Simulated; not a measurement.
# CH4AlClGe: single points with varied inputs, part 2 of 2

Gaussian basis; the settings change from run to run. The steps go on from the part before.

## (6) LC-wPBE/STO-3G

Set apart from the defaults: a grid of angular degree 23.

File in.yaml:

```yaml
crystal:
  periodic: [false, false, false]
  atoms:
    - {symbol: Cl, position_ang: [-1.258617, -0.989465, -1.568360]}
    - {symbol: Ge, position_ang: [0.079147, 1.197997, -1.214365]}
    - {symbol: C, position_ang: [1.126975, 0.014547, 0.068414]}
    - {symbol: Al, position_ang: [-0.651260, -0.543219, 0.535335]}
    - {symbol: H, position_ang: [-1.102142, 1.231289, 0.052037]}
    - {symbol: H, position_ang: [1.645408, 0.641508, 0.801361]}
    - {symbol: H, position_ang: [1.836048, -0.626808, -0.451628]}
    - {symbol: H, position_ang: [-1.583258, -0.983049, 1.721307]}
basis:
  gaussian: {orbitals: STO-3G, final_grid: {core_spheres: 8, valence_spheres: 7, degree: 23}}
hamiltonian: {xc: {name: LC-wPBE}}
output: {forces: true}
```

Started as:

```bash
> dft run in.yaml --threads 4 --pin off --events-out ev --progress --plain --max-ram 10444MiB
```

Log:

```text
Functional definition: LC-wPBE
  name "LC-wPBE"
  cite "Vydrov & Scuseria, J. Chem. Phys. 125, 234109 (2006) doi:10.1063/1.2409292"
  cite "Heyd & Scuseria, J. Chem. Phys. 120, 7274 (2004) doi:10.1063/1.1668634"
  cite "Ernzerhof & Perdew, J. Chem. Phys. 109, 3313 (1998) doi:10.1063/1.476928"
  cite "Perdew, Burke & Ernzerhof, Phys. Rev. Lett. 77, 3865 (1996) doi:10.1103/PhysRevLett.77.3865"
  parent pbe
  parameter omega = 0.4/bohr
  exchange = pbe_x_sr(omega) + exact_x_lr(omega)
  correlation = pbe_c
495 factors; integrals over basis functions are off by at most 5.5e-5 eV
219 factors; integrals over basis functions are off by at most 1.2e-6 eV
mean field evaluation 1: about -75842.7544 eV, gradient 2.0e1 eV
mean field evaluation 2: about -75844.2499 eV, gradient 8.6e0 eV
mean field evaluation 4: about -75844.4780 eV, gradient 6.1e-1 eV
mean field evaluation 8: about -75844.4345 eV, gradient 6.0e-2 eV
mean field evaluation 16: about -75844.4347 eV, gradient 4.8e-4 eV
mean field -75844.43465875 eV, -2787.2315645046 hartree, gradient 6.0e-5 eV, S^2 0.000000; 0 other end points of the search recorded, 0 dependent functions left out
the calculation of the forces begins
reference -75844.43465875 eV, -2787.2315645048 hartree; 36, 36 occupied and 9, 9 virtual orbitals, 495 factors
Total energy: -75844.43465875 eV, -2787.2315645048 hartree
Atom 0 at    -1.258617    -0.989465    -1.568360 Å, force     0.671216     0.878626     0.782343 eV/Å
Atom 1 at     0.079147     1.197997    -1.214365 Å, force    -0.531509    -1.740896     2.277687 eV/Å
Atom 2 at     1.126975     0.014547     0.068414 Å, force    -2.318984     1.151706    -1.181694 eV/Å
Atom 3 at    -0.651260    -0.543219     0.535335 Å, force    -0.034439     0.147197     0.490246 eV/Å
Atom 4 at    -1.102142     1.231289     0.052037 Å, force     1.328935    -0.652373    -1.063269 eV/Å
Atom 5 at     1.645408     0.641508     0.801361 Å, force    -0.085037    -0.225042    -0.038711 eV/Å
Atom 6 at     1.836048    -0.626808    -0.451628 Å, force    -0.071718    -0.094287     0.170720 eV/Å
Atom 7 at    -1.583258    -0.983049     1.721307 Å, force     1.041537     0.535069    -1.437323 eV/Å
Dipole moment:     0.145714     0.086242     0.557035 e Å
```

It took 0.4 s on 4 threads of Intel Xeon 6975P-C, shared host.

Largest force 2.916 eV/Å, dipole 2.80 D.

## (7) SPW92/cc-pVTZ-DK

Edit in.yaml of step 6 so:

```diff
@@ -12,4 +12,3 @@
 basis:
-  gaussian: {orbitals: STO-3G, final_grid: {core_spheres: 8, valence_spheres: 7, degree: 23}}
-hamiltonian: {xc: {name: LC-wPBE}}
-output: {forces: true}
+  gaussian: {orbitals: cc-pVTZ-DK}
+hamiltonian: {xc: {name: SPW92}}
```

Same command.

Log:

```text
Functional definition: SPW92
  name "SPW92"
  cite "Dirac, Proc. Camb. Phil. Soc. 26, 376 (1930) doi:10.1017/S0305004100016108"
  cite "Slater, Phys. Rev. 81, 385 (1951) doi:10.1103/PhysRev.81.385"
  cite "Perdew & Wang, Phys. Rev. B 45, 13244 (1992) doi:10.1103/PhysRevB.45.13244"
  exchange = slater_x
  correlation = pw_c
1326 factors; their error is unknown
mean field evaluation 1: about -77203.1322 eV, gradient 7.9e1 eV
mean field evaluation 2: about -77133.0018 eV, gradient 1.4e2 eV
mean field evaluation 4: about -77216.1301 eV, gradient 1.9e1 eV
mean field evaluation 8: about -77217.2183 eV, gradient 1.2e-1 eV
mean field evaluation 16: about -77217.1981 eV, gradient 3.5e-4 eV
mean field -77217.19814012 eV, -2837.6796919526 hartree, gradient 2.4e-5 eV, S^2 0.000000; 0 other end points of the search recorded, 0 dependent functions left out
reference -77217.19818131 eV, -2837.6796934663 hartree; 36, 36 occupied and 161, 161 virtual orbitals, 1326 factors
Total energy: -77217.19818131 eV, -2837.6796934663 hartree
Relativity: scalar
```

It took 0.7 s on 4 threads of Intel Xeon 6975P-C, shared host; peak memory 0.29 GiB.

## (8) rPW86-PBE/def2-mTZVPP

This run has density fitting with cc-pVTZ-jkfit.

Edit in.yaml of step 7 so:

```diff
@@ -12,3 +12,3 @@
 basis:
-  gaussian: {orbitals: cc-pVTZ-DK}
-hamiltonian: {xc: {name: SPW92}}
+  gaussian: {orbitals: def2-mTZVPP, fitting: {mean_field: cc-pVTZ-jkfit}}
+hamiltonian: {xc: {name: rPW86-PBE}}
```

Launched as before.

Log:

```text
Functional definition: rPW86-PBE
  name "rPW86-PBE"
  cite "Murray, Lee & Langreth, J. Chem. Theory Comput. 5, 2754 (2009) doi:10.1021/ct900365q"
  cite "Perdew, Burke & Ernzerhof, Phys. Rev. Lett. 77, 3865 (1996) doi:10.1103/PhysRevLett.77.3865"
  parent pbe
  exchange = rpw86_x
  correlation = pbe_c
648 factors; integrals over basis functions are off by at most 2.3e-1 eV
mean field evaluation 1: about -76770.9772 eV, gradient 7.7e1 eV
mean field evaluation 2: about -76707.9952 eV, gradient 1.3e2 eV
mean field evaluation 4: about -76783.3149 eV, gradient 1.7e1 eV
mean field evaluation 8: about -76784.1686 eV, gradient 1.5e-1 eV
mean field evaluation 16: about -76784.1722 eV, gradient 4.2e-5 eV
mean field -76784.17222628 eV, -2821.7662831346 hartree, gradient 4.2e-5 eV, S^2 0.000000; 0 other end points of the search recorded, 0 dependent functions left out
reference -76784.17233623 eV, -2821.7662871753 hartree; 36, 36 occupied and 88, 88 virtual orbitals, 648 factors
Total energy: -76784.17233623 eV, -2821.7662871753 hartree
```

Run time: 1.1 s. Hardware: 4 threads of Intel Xeon 6975P-C, shared host.

## (9) PBEsol/cc-pVTZ-DK

Set apart from the defaults: density fitting with def2-universal-jkfit, high accuracy.

Edit in.yaml of step 8 so:

```diff
@@ -12,3 +12,4 @@
 basis:
-  gaussian: {orbitals: def2-mTZVPP, fitting: {mean_field: cc-pVTZ-jkfit}}
-hamiltonian: {xc: {name: rPW86-PBE}}
+  gaussian: {orbitals: cc-pVTZ-DK, fitting: {mean_field: def2-universal-jkfit}}
+hamiltonian: {xc: {name: PBEsol}}
+accuracy: high
```

Launched as before.

Log:

```text
Functional definition: PBEsol
  name "PBEsol"
  cite "Perdew et al., Phys. Rev. Lett. 100, 136406 (2008) doi:10.1103/PhysRevLett.100.136406"
  cite "Perdew, Burke & Ernzerhof, Phys. Rev. Lett. 77, 3865 (1996) doi:10.1103/PhysRevLett.77.3865"
  parent pbesol
  exchange = pbesol_x
  correlation = pbesol_c
669 factors; integrals over basis functions are off by at most 1.1e0 eV
mean field evaluation 1: about -77276.1794 eV, gradient 7.5e1 eV
mean field evaluation 2: about -77209.4504 eV, gradient 1.3e2 eV
mean field evaluation 4: about -77288.3619 eV, gradient 1.8e1 eV
mean field evaluation 8: about -77289.2759 eV, gradient 1.1e-1 eV
mean field evaluation 16: about -77289.2797 eV, gradient 7.6e-5 eV
mean field -77289.27968693 eV, -2840.3286399393 hartree, gradient 4.4e-8 eV, S^2 0.000000; 0 other end points of the search recorded, 0 dependent functions left out
reference -77289.27969068 eV, -2840.3286400770 hartree; 36, 36 occupied and 161, 161 virtual orbitals, 669 factors
Total energy: -77289.27969068 eV, -2840.3286400770 hartree
Relativity: scalar
```

Run time: 1.8 s. Hardware: 4 threads of Intel Xeon 6975P-C, shared host; peak memory 0.31 GiB.

## (10) PBE-QIDH/cc-pVTZ-DK

Set apart from the defaults: charge +1, multiplicity 2, finite nuclei, a point charge of 2.00 e beside it, high accuracy.

Edit in.yaml of step 9 so:

```diff
@@ -12,4 +12,7 @@
 basis:
-  gaussian: {orbitals: cc-pVTZ-DK, fitting: {mean_field: def2-universal-jkfit}}
-hamiltonian: {xc: {name: PBEsol}}
+  gaussian: {orbitals: cc-pVTZ-DK, nuclear_model: gaussian, point_charges: [{charge: 2.00, position_ang: [5.412, -0.837, 0.401]}]}
+total_charge: 1
+magnetization: {spin_polarized: true, initial_magnetization: 1}
+hamiltonian: {xc: {name: PBE-QIDH}}
 accuracy: high
+output: {forces: true}
```

Same command.

Log:

```text
Functional definition: PBE-QIDH
  name "PBE-QIDH"
  cite "Brémond, Sancho-García, Pérez-Jiménez & Adamo, J. Chem. Phys. 141, 031101 (2014) doi:10.1063/1.4890314"
  cite "Perdew, Burke & Ernzerhof, Phys. Rev. Lett. 77, 3865 (1996) doi:10.1103/PhysRevLett.77.3865"
  parameter a = 3^(-1/3)
  parameter c = 1/3
  exchange = (1 - a)*pbe_x + a*exact_x
  correlation = (1 - c)*pbe_c + c*(mp2_os + mp2_ss)
3406 factors; integrals over basis functions are off by at most 4.5e-9 eV
mean field evaluation 1: about -77325.9366 eV, gradient 4.1e1 eV
mean field evaluation 2: about -77325.9453 eV, gradient 4.1e1 eV
mean field evaluation 4: about -77335.1173 eV, gradient 4.5e0 eV
mean field evaluation 8: about -77335.4298 eV, gradient 3.6e-1 eV
mean field evaluation 16: about -77335.4395 eV, gradient 8.5e-3 eV
mean field evaluation 32: about -77335.4395 eV, gradient 4.1e-7 eV
mean field -77335.43950052 eV, -2842.0249818004 hartree, gradient 5.6e-8 eV, S^2 0.780999; 0 other end points of the search recorded, 0 dependent functions left out
20 core orbitals not correlated: weight in the atoms' cores, before any rotation towards them, 1.000 or more for the frozen orbitals, at most 0.000 for the correlated occupied ones
reference -77335.43950176 eV, -2842.0249818460 hartree; 16, 15 occupied and 161, 162 virtual orbitals, 3406 factors
second order -18.51175043 eV of doubles, -0.00000000 eV of singles
the calculation of the forces begins
Total energy: -77341.61008523 eV, -2842.2517466061 hartree
Relativity: scalar
Atom 0 at    -1.258617    -0.989465    -1.568360 Å, force     0.744378     0.977259     0.195604 eV/Å
Atom 1 at     0.079147     1.197997    -1.214365 Å, force    -1.677136    -1.297127     1.025812 eV/Å
Atom 2 at     1.126975     0.014547     0.068414 Å, force     2.136112     0.921051    -0.454094 eV/Å
Atom 3 at    -0.651260    -0.543219     0.535335 Å, force    -2.559552    -0.948969     0.153953 eV/Å
Atom 4 at    -1.102142     1.231289     0.052037 Å, force     0.617207     0.605159    -0.889716 eV/Å
Atom 5 at     1.645408     0.641508     0.801361 Å, force    -0.128827     0.069499    -0.064719 eV/Å
Atom 6 at     1.836048    -0.626808    -0.451628 Å, force    -0.224562    -0.221703     0.021925 eV/Å
Atom 7 at    -1.583258    -0.983049     1.721307 Å, force     0.478188     0.040723    -0.078150 eV/Å
Dipole moment:    -0.142494     0.361402     0.255280 e Å
```

Run time: 38 s. Hardware: 4 threads of Intel Xeon 6975P-C, shared host; peak memory 1.6 GiB.

Largest force 2.734 eV/Å, ⟨S²⟩ 0.781.

## (11) The runs in one table

```csv
level,charge,multiplicity,geometry,functions,energy (eV),time
BLYP/cc-pVDZ,0,1,relaxed,97,-76741.324,0.6 s
wPBEh/def2-SVPD,0,1,relaxed,141,-76712.740,1.3 s
PBE0/cc-pVTZ,0,3,relaxed,197,-76724.934,5.5 s
r2SCAN/6-31G,0,1,relaxed,72,-76723.469,1.6 s
LC-wPBE/STO-3G,0,1,relaxed,45,-75844.435,0.4 s
SPW92/cc-pVTZ-DK,0,1,relaxed,197,-77217.198,0.7 s
rPW86-PBE/def2-mTZVPP,0,1,relaxed,124,-76784.172,1.1 s
PBEsol/cc-pVTZ-DK,0,1,relaxed,197,-77289.280,1.8 s
PBE-QIDH/cc-pVTZ-DK,1,2,"relaxed, point charge",197,-77341.610,38 s
```

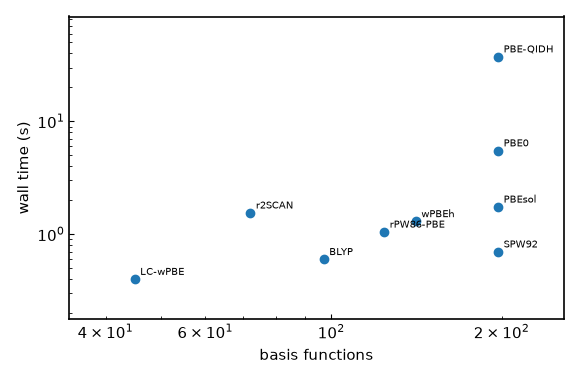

Wall time against the number of basis functions (shared host).

## (12) Summary of results

This closing draws on all 2 parts.

| quantity | value |
| --- | --- |
| runs | 9 |
| quickest | LC-wPBE/STO-3G, 0.4 s |
| slowest | PBE-QIDH/cc-pVTZ-DK, 38 s |
| spread of total energies, same state and geometry | 1444.8 eV |
| dipole, same state and geometry | 1.39 to 2.80 D |

In words: Run time spans a factor of 94, from LC-wPBE/STO-3G to PBE-QIDH/cc-pVTZ-DK. The jobs differ in tasks and options as well as level. Total energies at one charge and spin differ by 1445 eV between levels, so only differences within one level mean anything. Some of these runs are scalar-relativistic and others not, which shifts the totals of all-electron atoms past neon by several eV an atom and more; core potentials, where a basis has them, take the core out of the total altogether. At the PBE0-D4/def2-TZVP geometry and in the same state, the sound runs without point charges leave forces up to 2.92 eV/Å (LC-wPBE/STO-3G). At that geometry and state the dipole changes by 101 % between the lowest and highest value.
